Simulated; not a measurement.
# Ag_Si (−1) in a 72-atom cell of SiO2 (P3_121), part 2 of 2

Wanted: the geometry of Ag_Si at charge −1 in SiO2 (P3_121), and the states that it brings. We take a cell of 72 host atoms with 1 Si taken out and 1 Ag put in.

Plane-wave PAW DFT, r2SCAN; relaxation and single points of a defect supercell at fixed charge in a uniform background.

So far: Set-up; Relaxing the atoms, r2SCAN.

## (2) Relaxing the atoms, r2SCAN (continued)

Level of this step: plane-wave PAW DFT, r2SCAN; relaxation of all atoms of a defect supercell at fixed charge in a uniform background; PAW set soft_1.

Relaxation path:

```
step  energy less that of the first step (eV)  largest force component (eV/Å)
   1                                   0.0000                         15.6714
   2                                  -9.1150                          5.6558
   3                                 -12.6416                          2.0086
   4                                 -13.6314                          0.9583
   5                                 -14.2144                          0.4528
   6                                 -14.4792                          0.2356
   7                                 -14.5896                          0.2967
   8                                 -14.6109                          0.1641
   9                                 -14.6297                          0.0795
  10                                 -14.6365                          0.0538
  11                                 -14.6421                          0.0866
  12                                 -14.6496                          0.2412
  13                                 -14.6596                          0.0776
  14                                 -14.6620                          0.1723
  15                                 -14.6706                          0.0599
  16                                 -14.6711                          0.0347
  17                                 -14.6715                          0.0339
  18                                 -14.6725                          0.0073
```

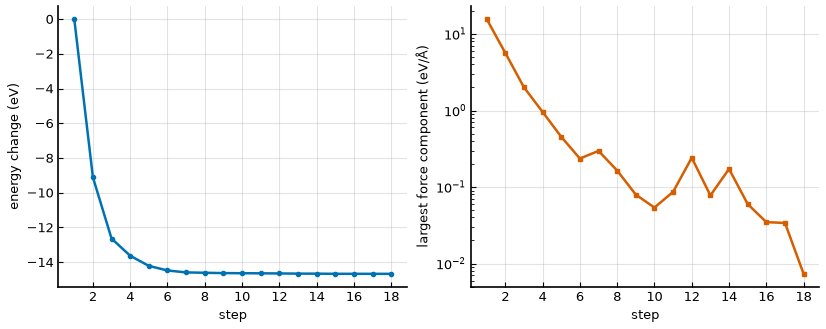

Energy and largest force along the relaxation.

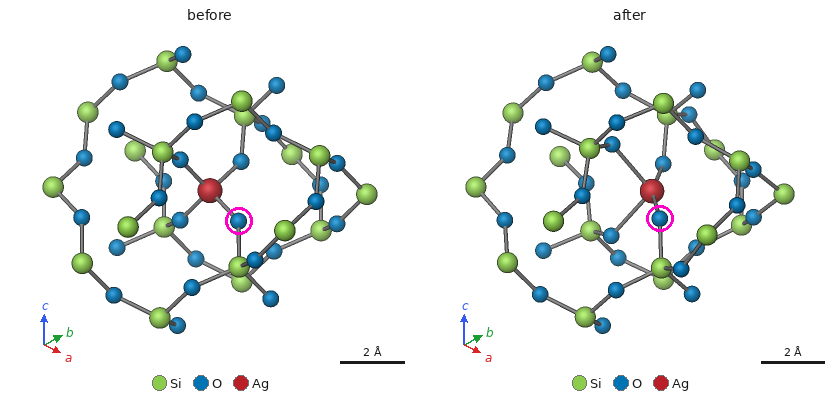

Before and after: the atoms that start within 5 Å of the centre. O9, which moves most, is ringed if it is among them.

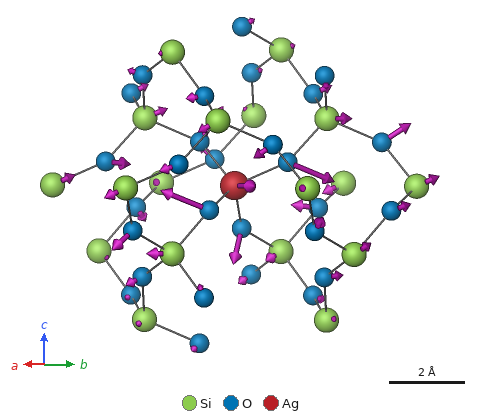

Displacements in the relaxation from the typed sites near the centre, exaggerated, the mean shift taken out; the longest in the cell stands for 0.76 Å.

The atoms that moved most (Å, from the sites as typed, ahead of the random displacement, the mean shift of all atoms taken out):

```
atom      dx      dy      dz  length
  O9   0.602  -0.384   0.273   0.764
 O14  -0.632   0.327  -0.273   0.762
Ag10   0.302   0.521   0.001   0.602
  O4   0.321   0.103  -0.468   0.577
 O16  -0.072   0.326   0.468   0.575
 O40   0.358  -0.053  -0.240   0.434
 O34  -0.225   0.281   0.239   0.432
 O45   0.273  -0.197   0.038   0.339
```

The largest force component ends at 0.0073 eV/Å, within the tolerance of 0.02 eV/Å. The energy fell by 14.67 eV, counted from the randomly displaced start.

Neighbours of Ag10 at the end:

```
atom  distance (Å)
 O14         1.918
  O9         1.918
  O4         2.117
 O16         2.117
Si38         3.147
Si30         3.147
Si12         3.275
 Si2         3.275
```

## (3) Levels and charges at this geometry

Defect states can disperse in a cell of this size, so the energy is taken again at a 2×2×2 shifted mesh, on the relaxed structure. This run also reports how far each state near the gap is spread.

The sampling is now a 2×2×2 shifted mesh.

qm1.point/input.yaml reads:

```yaml
crystal:
  checkpoint: "../qm1.relax.run"
  host: checkpoint
total_charge: -1
basis:
  ecutwfc: 500
  xc_grid: 2
hamiltonian:
  xc: r2scan
  pseudopotentials: { kind: paw, paw: { folder: soft_1 } }
kpoints:
  mp_grid: { grid: [2, 2, 2], shift: [0.5, 0.5, 0.5] }
scf:
  occupations: { method: fermi_dirac, width: 0.01 }
  max_iter: 100
output:
  forces: true
  eigenvalues: true
  charged_corrections:
    epsilon: [2.49, 2.49, 2.52]
    static_epsilon: [4.64, 4.64, 4.86]
    defect_position: [0.265514, 0.265514, 0.5]
  eigenstates: { localisation: true }
  populations: true
  band_densities: [{ bands: [v1, v1] }, { bands: [c1, c1] }]
  write_density: true
  write_potential: true
  volumetric_format: npy
  elf: true
checkpoint:
  read: "../qm1.relax.run"
  write: "../qm1.point.run"
  compress: false
  write_wavefunctions: false
  write_every: 100000
```

Run with:

```console
$ dft run input.yaml --threads 4 --pin off --max-ram 15073MiB --backend cpu --events-out ev --progress --plain --runs-dir out
```

Numbers of over 12 decimals in the logs are rounded to 6 here.

The program printed:

```text
[...]
crystal.checkpoint: the structure is that of <dir>, a `relax` run, at its step 18: its result, under r2scan at a charge of -1 e; 72 atoms read, 0 with a starting moment; crystal.structure_sha256 for this input is
[...]
Crystal: 72 atoms, lattice volume = 908.797 Å³
Basis set: ecut = 500 eV, 23025 PW (Γ), exchange–correlation on 144×144×160 points (8 copies of the dense FFT grid, shifted against one another)
Bands: 272, of which v1, the nominal top of the filled ones, is band 200 counted from 1 (199 counted from 0)
Symmetry: 1 space group operations
[...]
k-points: 4 of 8 (time reversal used)
[...]
Stability of the state it starts from, as read at its close in the unpolarized treatment: not read negative (Ritz values of 1 − χ₀K, real part plus size of imaginary part, from 0.95 to 1.2, by its mixing steps under no symmetry)
[...]
SCF iter   5: F=-49670.720781 eV  HF=-49670.720781 eV  |F-HF|=1.21e-9  |Δ(HF+E_count)|=   1.34e-7  Δρ=2.74e-6  dr2=7.20e-8  dr2_τ=4.99e-9  ethr=2.50e-11  ⟨swp⟩=13.0  Hψ=8378  notcnv=0
SCF 1 converged in 5 iterations: F = -49670.720781 eV  dr2 = 7.20e-8
[...]
SCF converged after 5 iterations
Free energy (F): -49670.720781 eV
[...]
Internal energy: -49670.720781 eV  (E = F + TS)
E sigma→0 (E₀):  -49670.720781 eV
Fermi energy:    4.130329 eV
[...]
--- Forces (eV/Å), atoms counted from 1 ---
  atom   1  Si     0.00126549     0.00185520    -0.00179101
  atom   2  Si    -0.00432772     0.00303437     0.00100189
  [... 1 atom left out ...]
  atom   4  O      0.00583858    -0.00638605     0.00305380
  [... 4 atoms left out ...]
  atom   9  O      0.00133864    -0.00166740    -0.00207047
  atom  10  Ag    -0.00161864     0.00213550    -0.00132566
  [... 1 atom left out ...]
  atom  12  Si     0.00498833     0.00271557     0.00093361
  [... 1 atom left out ...]
  atom  14  O     -0.00110401     0.00283695     0.00185926
  [... 1 atom left out ...]
  atom  16  O     -0.00688679     0.00306767    -0.00500092
  [... 15 atoms left out ...]
  atom  32  O      0.00031757    -0.00078428    -0.00184087
  [... 5 atoms left out ...]
  atom  38  Si    -0.00140772     0.00179928     0.00606378
  [... 6 atoms left out ...]
  atom  45  O      0.00060276     0.00124284     0.00007985
  [... 27 atoms left out ...]
  max |Σ_I F_I| component: 3.22e-3 eV/Å
[...]
F Makov-Payne    = n/a  (the rows are of the electrons' constant alone; dft place-levels tells what screens the charge)
[...]
--- Band table (eV) ---
[...]
[... further k-points left out ...]
--- Löwdin populations: 72 sites ---
  site symbol       q [e]
     0     Si      2.2047
     1     Si      2.2565
  [... 1 atom left out ...]
     3      O      6.8390
  [... 4 atoms left out ...]
     8      O      6.7878
     9     Ag     17.6184
  [... 1 atom left out ...]
    11     Si      2.2566
  [... 1 atom left out ...]
    13      O      6.7878
  [... 1 atom left out ...]
    15      O      6.8391
  [... 15 atoms left out ...]
    31      O      6.7900
  [... 5 atoms left out ...]
    37     Si      2.2431
  [... 6 atoms left out ...]
    44      O      6.7900
  [... 27 atoms left out ...]
  spilling = 0.013082 (of n_electrons = 400.000000)
--- Band densities, each state counted as filled ---
  window                                       electrons  max residual (eV)  cut levels
  bands: [v1, v1]                               2.000000             1.0e-9           0
  bands: [c1, c1]                               2.000000             1.7e-4           0
```

Wall time 2.1 min (4 threads of Intel Xeon Platinum 8259CL at 2.50GHz (Skylake/Cascade Lake), shared host); peak memory 5.6 GiB; 7.6 min of CPU time.

In the SCF lines HF is the Harris–Foulkes energy and dr2 the Hartree energy of the density residual, in eV; the loop may stop once dr2 is under the threshold and the program's other checks hold. Hψ counts applications of the Hamiltonian.

Under r2SCAN at a 2×2×2 shifted mesh the largest force component on this structure is 0.01 eV/Å.

From eigenstates.tsv, first k-point; energies on the run's zero. The participation number counts the atoms that a state is spread over, of 72; bands count from 0.

```
spin  band  energy (eV)  occupation  participation  largest share on  share
both   194        2.322        2.00           12.6               O16   0.17
both   195        2.486        2.00            8.6              Ag10   0.20
both   196        2.873        2.00            3.9               O16   0.35
both   197        3.173        2.00            4.3                O4   0.32
both   198        3.193        2.00            5.4                O9   0.25
both   199        3.670        2.00            4.2                O4   0.28
both   200        4.590        0.00            4.5              Ag10   0.40
both   201        9.522        0.00           60.0              Ag10   0.04
both   202       10.208        0.00           43.9              Ag10   0.07
both   203       10.344        0.00           55.6               O25   0.03
both   204       10.442        0.00           54.1               O61   0.04
```

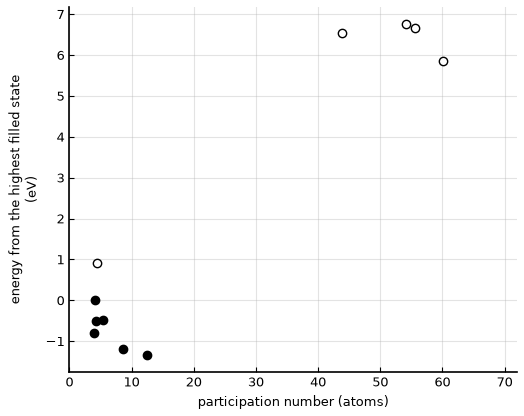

States next to the filling edge at the first k-point: energy against spread. Filled marks are occupied, open marks empty.

Under r2SCAN at the first k-point of a 2×2×2 shifted mesh, the highest filled state is spread over 4 of 72 atoms, and the lowest empty one, 0.92 eV above it, is spread over 5 of 72 atoms.

Löwdin populations of the atoms near the centre, and their excess over far atoms of the same element, which can also hold differences between inequivalent host sites (the log counts sites from 0):

```
atom  distance from the centre (Å)  electrons  excess
Ag10                          0.60     17.618       -
  O4                          1.81      6.839   0.043
 O16                          1.82      6.839   0.043
  O9                          2.09      6.788  -0.008
 O14                          2.10      6.788  -0.008
Si12                          2.95      2.257   0.050
 Si2                          2.95      2.257   0.050
 O32                          3.24      6.790  -0.006
```

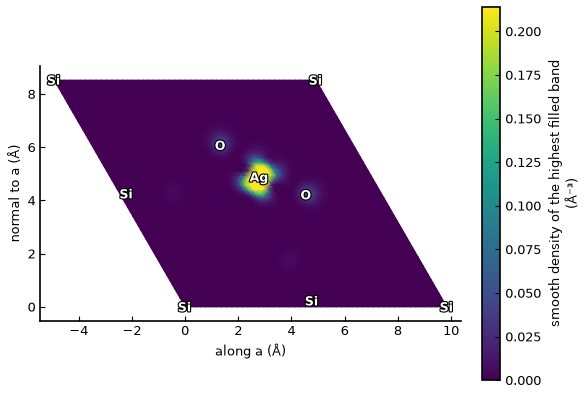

Smooth density of the highest filled band in the ab plane at fractional z = 0.500, through the centre, with atoms of O and Ag and Si within 0.45 Å of it.

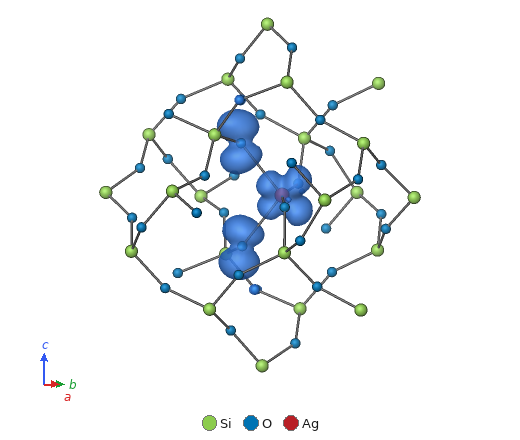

Surface of smooth density of the highest filled band = 0.058 Å⁻³, which holds about 70 % of the integral of its size. Atoms within 5.5 Å of the centre are drawn.

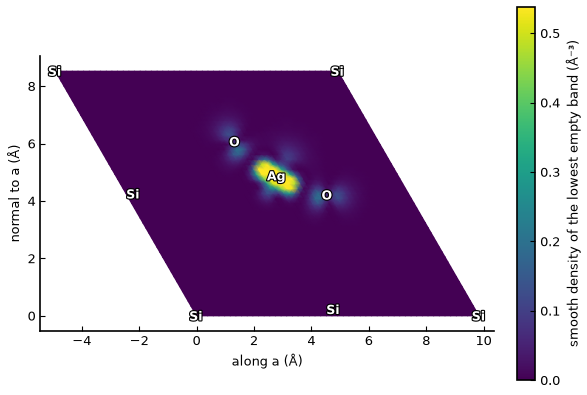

Smooth density of the lowest empty band in the ab plane at fractional z = 0.500, through the centre, with atoms of O and Ag and Si within 0.45 Å of it.

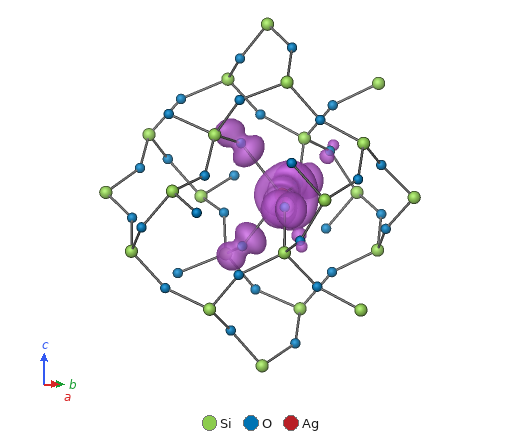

Surface of smooth density of the lowest empty band = 0.049 Å⁻³, which holds about 70 % of the integral of its size. Atoms within 5.5 Å of the centre are drawn.

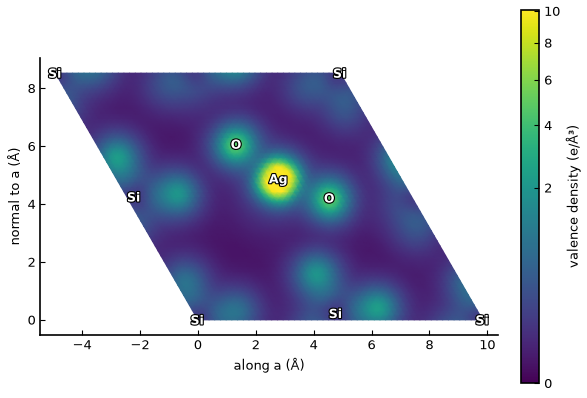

Valence density in the ab plane at fractional z = 0.500, through the centre, with atoms of O and Ag and Si within 0.45 Å of it. It is the smooth field of the valence electrons, not physical close to the nuclei. The colour scale is stretched toward low values.

From the caveats of place-levels on the r2SCAN run of this state at a 2×2×2 shifted mesh, each cut to its opening words:

- charge −1: its alignment with the host at atomic sites is doubtful: the mean over the far sites moves by -0.0823 eV from their farther parts to their nearer, more than [...]
- charge −1: its displacements don't fall off away from the defect: farther atoms stand 0.094 Å off the host's places

## (4) Summary of results

| Quantity | Value |
| --- | --- |
| charge | −1 |
| total moment | none, the run has no spin polarisation |
| energy gained in the first finished relaxation of this state as set up | 14.67 eV, from the randomly displaced start |
| largest displacement from the ideal sites | 0.76 Å |
| neighbours of Ag10 | O 1.92, O 1.92, O 2.12, O 2.12, Si 3.15, Si 3.15 Å |
| correction by place-levels, image charge and alignment (r2SCAN) | 0.20 eV |
| move of Ag10 off its site | 0.60 Å |
| highest filled state at the first k-point | spread over 4 of 72 atoms |
| lowest empty state at the first k-point | 0.92 eV above it, spread over 5 of 72 atoms |

In words: At charge −1 the cell relaxes by 14.67 eV from its start (a figure that depends in part on that start) in its first finished relaxation; after the last one (r2SCAN) atoms stand up to 0.76 Å from the ideal sites; at the first k-point the highest filled state is spread over 4 of 72 atoms and the lowest empty one lies 0.92 eV above it. place-levels (r2SCAN) holds charge −1 at 0 μB (lowest) and 2 μB (0.20 eV over the lowest), and puts (0/−1) at 1.73 eV and (−1/−2) at 3.62 eV above the valence top, with a gap of 6.60 eV. The energy fell by 14.673 eV from the randomly displaced start; against the sites as typed, O9 ends farthest off, by 0.76 Å, once the mean shift is taken out. Ag10 ends 0.60 Å from where it was put, so the defect's name tells the start alone. Against a neutral run at the same places, place-levels reads the difference in charge as narrow (1.85 Å where it is widest against the cell, wide from 1.88 Å); the carrier so read can be that of either run. Keep in mind: r2SCAN makes the gap too small and tends to spread out bound carriers; spin–orbit coupling, which can matter with heavy atoms, is left out.

[Logs are printed without paths, hosts, clocks, repeated set-up lines and the standing remarks that a program may print on its own settings, such as how far it seeks lower states.]

[Hosts, paths, dates, database ids (printed as entryN), source tags and the programs' standing remarks are cut or masked in the printed files.]

[A defect's name tells the site on which it was built; relaxed atoms can leave that site.]

[For some hosts the program warned that the k-mesh of the response run may be too coarse for force constants and the static dielectric constant; such warnings are not shown here.]
